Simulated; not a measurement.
# C6O3S3W: geometry relaxation (part 1 of 2)

System: C6O3S3W (fac-W(CS)3(CO)3), multiplicity 3.
Method: UKS PBE-D4/def2-SVP.

The geometry: PBE-D4/def2-SVP start. Figures and captions count atoms from 1; the log counts them from 0 in places.

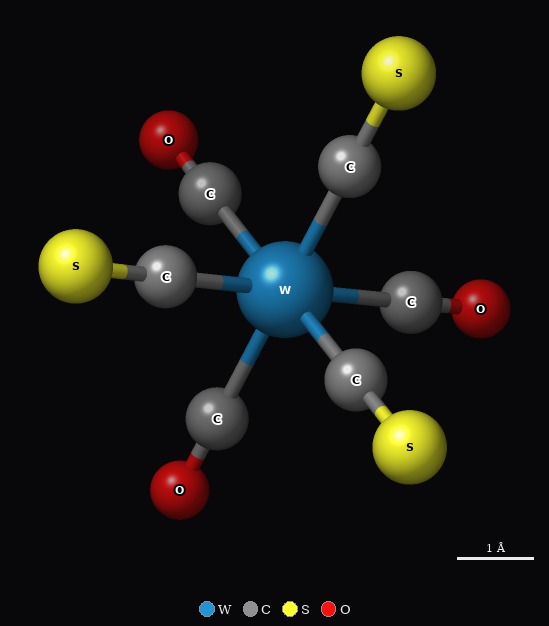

Fig. 1: The input geometry (ball-and-stick view, seen at an oblique angle). Sticks mark near contacts. Bond lengths as drawn: C–O 1.16 Å, C–S 1.56 Å and C–W 2.04 to 2.11 Å.

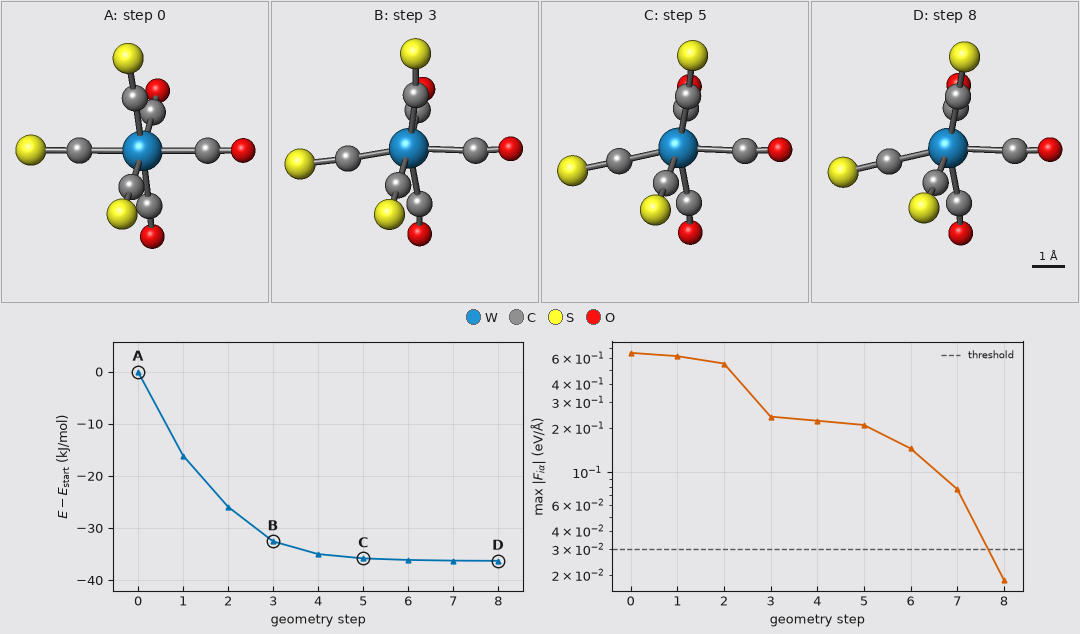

Fig. 2: Frames of the relaxation (ball-and-stick view, seen at a tilt) above the curves, on which the letters mark them (the first geometry is step 0 here and step 1 in the log).

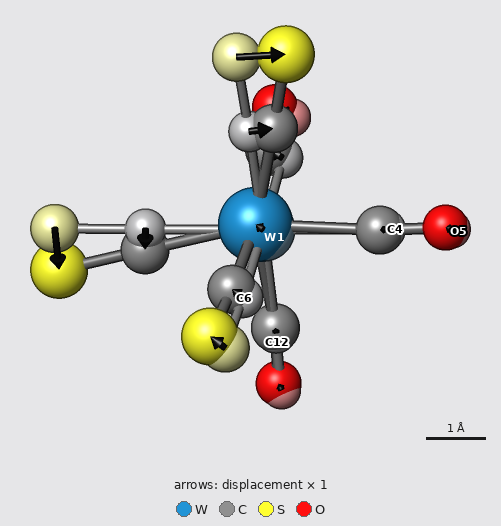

Fig. 3: Start (faint) and end (solid) with the displacements as black arrows, at true length (ball-and-stick view, seen at a tilt). The two geometries are laid on each other by the best rigid fit. S11 moves most after the best rigid fit: 0.85 Å. By element the largest moves are S 0.85 Å, C 0.43 Å, O 0.35 Å, W 0.17 Å. Among the contacts that change: W1–C12 2.113 → 2.148 Å, C10–S11 1.562 → 1.577 Å, W1–C8 2.113 → 2.105 Å, W1–C6 2.037 → 2.030 Å. Among the angles that change: C2–W1–C10 89.3° → 119.8°, C10–W1–C12 178.7° → 162.3°, C2–W1–C4 178.8° → 162.9°. Over 8 geometry steps the energy falls by 36.3 kJ/mol. Largest force component: 0.65 eV/Å at the start, 0.019 eV/Å at the end. (Atoms are counted from 1 in the order of the input.)

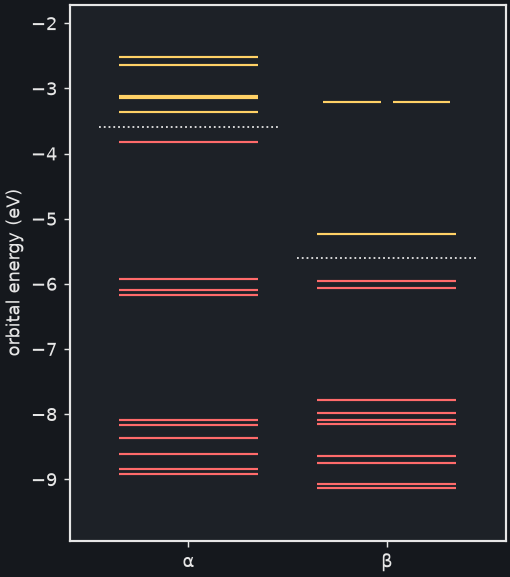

Fig. 4: Orbital energies near the frontier for α and β spins; the dotted line parts filled from empty levels, and levels within 0.02 eV of each other stand side by side. α: highest filled −3.82 eV, lowest empty −3.36 eV, 0.46 eV apart; β: highest filled −5.96 eV, lowest empty −5.24 eV, 0.72 eV apart.

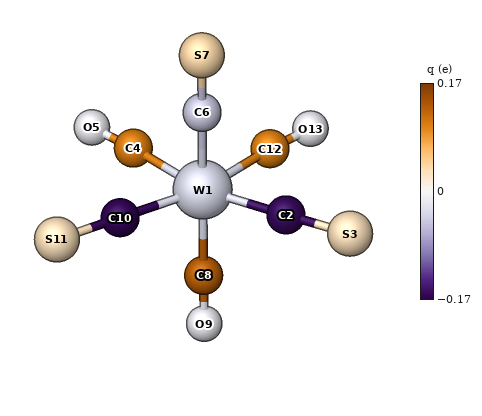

Fig. 5: Mulliken charges, as the colour of each atom (ball-and-stick view, seen at a tilt; atoms are numbered from 1 in the order of the input). By element: W −0.03, C −0.16 to +0.13, S +0.03 to +0.04 and O −0.01 e.

The input that produced these results follows, with the program's output.

**The input**
```yaml
crystal:
  periodic: [false, false, false]
  atoms:
    - {symbol: W, position_ang: [-0.039657, -0.040032, -0.039998]}
    - {symbol: C, position_ang: [-0.037045, -0.030498, 1.997240]}
    - {symbol: S, position_ang: [-0.009881, 0.003625, 3.559007]}
    - {symbol: C, position_ang: [-0.013010, -0.016768, -2.153127]}
    - {symbol: O, position_ang: [0.019635, 0.015465, -3.308340]}
    - {symbol: C, position_ang: [1.997372, -0.020220, -0.018220]}
    - {symbol: S, position_ang: [3.558543, 0.022370, 0.025664]}
    - {symbol: C, position_ang: [-2.153053, -0.027148, -0.027079]}
    - {symbol: O, position_ang: [-3.308556, -0.000908, 0.000099]}
    - {symbol: C, position_ang: [-0.031953, 1.997146, -0.025453]}
    - {symbol: S, position_ang: [0.002725, 3.558701, 0.011207]}
    - {symbol: C, position_ang: [-0.010670, -2.153249, -0.024085]}
    - {symbol: O, position_ang: [0.025551, -3.308484, 0.003085]}
basis:
  gaussian: {orbitals: def2-SVP}
magnetization: {spin_polarized: true, initial_magnetization: 2}
hamiltonian: {xc: pbe, dispersion: d4}
scf: {lower_state_search: "off"}
output: {orbitals: {seedname: orbitals}}
relax: {f_tol: 0.03, max_steps: 70}
```

Launch command:
```bash
dft run in.yaml --threads 4 --pin off --events-out ev --progress --plain --max-ram 6963MiB
```

**Log**
```
Functional definition: PBE
  name "PBE"
  cite "Perdew, Burke & Ernzerhof, Phys. Rev. Lett. 77, 3865 (1996) doi:10.1103/PhysRevLett.77.3865"
  parent pbe
  parameter kappa = 0.804
  parameter beta = 0.06672455060314922
  exchange = pbe_x(kappa = kappa, mu = beta*pi^2/3)
  correlation = pbe_c(beta = beta)
these checks for a lower state are left out or cut short: stability, starts, cluster_reference, orbital_swaps, neighbouring_geometries, increment
2299 factors; their error is unknown
mean field evaluation 1: about -46613.8485 eV, gradient 8.3e1 eV
mean field evaluation 2: about -46390.1376 eV, gradient 2.0e2 eV
mean field evaluation 4: about -46625.4525 eV, gradient 6.6e1 eV
mean field evaluation 8: about -46646.4112 eV, gradient 1.1e1 eV
mean field evaluation 16: about -46647.5162 eV, gradient 5.6e-1 eV
mean field evaluation 32: about -46647.4046 eV, gradient 1.2e-2 eV
mean field -46647.40506247 eV, -1714.2605172991 hartree, gradient 1.7e-6 eV, S^2 2.002693; 0 other end points of the search recorded, 0 dependent functions left out
the calculation of the forces begins
reference -46647.40511943 eV, -1714.2605193921 hartree; 62, 60 occupied and 150, 152 virtual orbitals, 2299 factors
relax step   1: F+E_penalty+E_count = -46648.11119237 eV  Δ(F+E_penalty+E_count) = +0.000e0 eV  max|allowed force component| = 6.523e-1 eV/Å  Δτ_max = 0.0000 Å  (136 SCF iters, accepted)
these checks for a lower state are left out or cut short: stability, starts, cluster_reference, orbital_swaps, neighbouring_geometries, increment
2299 factors; their error is unknown
mean field evaluation 64: about -46647.5857 eV, gradient 1.1e-4 eV
mean field -46647.58567787 eV, -1714.2671547927 hartree, gradient 2.3e-6 eV, S^2 2.002474; 0 other end points of the search recorded, 0 dependent functions left out
the calculation of the forces begins
reference -46647.58573482 eV, -1714.2671568852 hartree; 62, 60 occupied and 150, 152 virtual orbitals, 2299 factors
relax step   2: F+E_penalty+E_count = -46648.27776236 eV  Δ(F+E_penalty+E_count) = -1.666e-1 eV  max|allowed force component| = 6.196e-1 eV/Å  Δτ_max = 0.1948 Å  (57 SCF iters, accepted)
these checks for a lower state are left out or cut short: stability, starts, cluster_reference, orbital_swaps, neighbouring_geometries, increment
2299 factors; their error is unknown
mean field -46647.69023803 eV, -1714.2709973076 hartree, gradient 2.4e-6 eV, S^2 2.002499; 0 other end points of the search recorded, 0 dependent functions left out
the calculation of the forces begins
reference -46647.69029517 eV, -1714.2709994075 hartree; 62, 60 occupied and 150, 152 virtual orbitals, 2299 factors
relax step   3: F+E_penalty+E_count = -46648.37969452 eV  Δ(F+E_penalty+E_count) = -1.019e-1 eV  max|allowed force component| = 5.518e-1 eV/Å  Δτ_max = 0.1953 Å  (44 SCF iters, accepted)
these checks for a lower state are left out or cut short: stability, starts, cluster_reference, orbital_swaps, neighbouring_geometries, increment
2299 factors; their error is unknown
mean field -46647.75353984 eV, -1714.2733236060 hartree, gradient 1.6e-6 eV, S^2 2.002570; 0 other end points of the search recorded, 0 dependent functions left out
the calculation of the forces begins
reference -46647.75359693 eV, -1714.2733257042 hartree; 62, 60 occupied and 150, 152 virtual orbitals, 2299 factors
relax step   4: F+E_penalty+E_count = -46648.44848876 eV  Δ(F+E_penalty+E_count) = -6.879e-2 eV  max|allowed force component| = 2.400e-1 eV/Å  Δτ_max = 0.1962 Å  (39 SCF iters, accepted)
these checks for a lower state are left out or cut short: stability, starts, cluster_reference, orbital_swaps, neighbouring_geometries, increment
2299 factors; their error is unknown
mean field -46647.77315509 eV, -1714.2740444533 hartree, gradient 6.2e-6 eV, S^2 2.002574; 0 other end points of the search recorded, 0 dependent functions left out
the calculation of the forces begins
reference -46647.77321209 eV, -1714.2740465479 hartree; 62, 60 occupied and 150, 152 virtual orbitals, 2299 factors
relax step   5: F+E_penalty+E_count = -46648.47373039 eV  Δ(F+E_penalty+E_count) = -2.524e-2 eV  max|allowed force component| = 2.250e-1 eV/Å  Δτ_max = 0.1676 Å  (35 SCF iters, accepted)
these checks for a lower state are left out or cut short: stability, starts, cluster_reference, orbital_swaps, neighbouring_geometries, increment
2299 factors; their error is unknown
mean field evaluation 96: about -46647.8957 eV, gradient 2.6e-1 eV
mean field -46647.77869685 eV, -1714.2742481092 hartree, gradient 2.4e-6 eV, S^2 2.002542; 0 other end points of the search recorded, 0 dependent functions left out
the calculation of the forces begins
reference -46647.77875377 eV, -1714.2742502009 hartree; 62, 60 occupied and 150, 152 virtual orbitals, 2299 factors
relax step   6: F+E_penalty+E_count = -46648.48234417 eV  Δ(F+E_penalty+E_count) = -8.614e-3 eV  max|allowed force component| = 2.105e-1 eV/Å  Δτ_max = 0.0989 Å  (33 SCF iters, accepted)
these checks for a lower state are left out or cut short: stability, starts, cluster_reference, orbital_swaps, neighbouring_geometries, increment
2299 factors; their error is unknown
mean field -46647.78021791 eV, -1714.2743040072 hartree, gradient 1.0e-5 eV, S^2 2.002532; 0 other end points of the search recorded, 0 dependent functions left out
the calculation of the forces begins
reference -46647.78027477 eV, -1714.2743060966 hartree; 62, 60 occupied and 150, 152 virtual orbitals, 2299 factors
relax step   7: F+E_penalty+E_count = -46648.48543275 eV  Δ(F+E_penalty+E_count) = -3.089e-3 eV  max|allowed force component| = 1.457e-1 eV/Å  Δτ_max = 0.0532 Å  (29 SCF iters, accepted)
these checks for a lower state are left out or cut short: stability, starts, cluster_reference, orbital_swaps, neighbouring_geometries, increment
2299 factors; their error is unknown
mean field -46647.78176067 eV, -1714.2743607024 hartree, gradient 4.1e-6 eV, S^2 2.002517; 0 other end points of the search recorded, 0 dependent functions left out
the calculation of the forces begins
reference -46647.78181750 eV, -1714.2743627909 hartree; 62, 60 occupied and 150, 152 virtual orbitals, 2299 factors
relax step   8: F+E_penalty+E_count = -46648.48679104 eV  Δ(F+E_penalty+E_count) = -1.358e-3 eV  max|allowed force component| = 7.700e-2 eV/Å  Δτ_max = 0.0297 Å  (30 SCF iters, accepted)
these checks for a lower state are left out or cut short: stability, starts, cluster_reference, orbital_swaps, neighbouring_geometries, increment
2299 factors; their error is unknown
mean field -46647.78224712 eV, -1714.2743785790 hartree, gradient 2.8e-6 eV, S^2 2.002517; 0 other end points of the search recorded, 0 dependent functions left out
the calculation of the forces begins
reference -46647.78230391 eV, -1714.2743806663 hartree; 62, 60 occupied and 150, 152 virtual orbitals, 2299 factors
```

The PBE-D4/def2-SVP relaxation behind this (13 atoms in its input) took 85 s of wall time on 4 threads of Arm Neoverse V2. The host was shared, so the time is rough. The program was a development build.
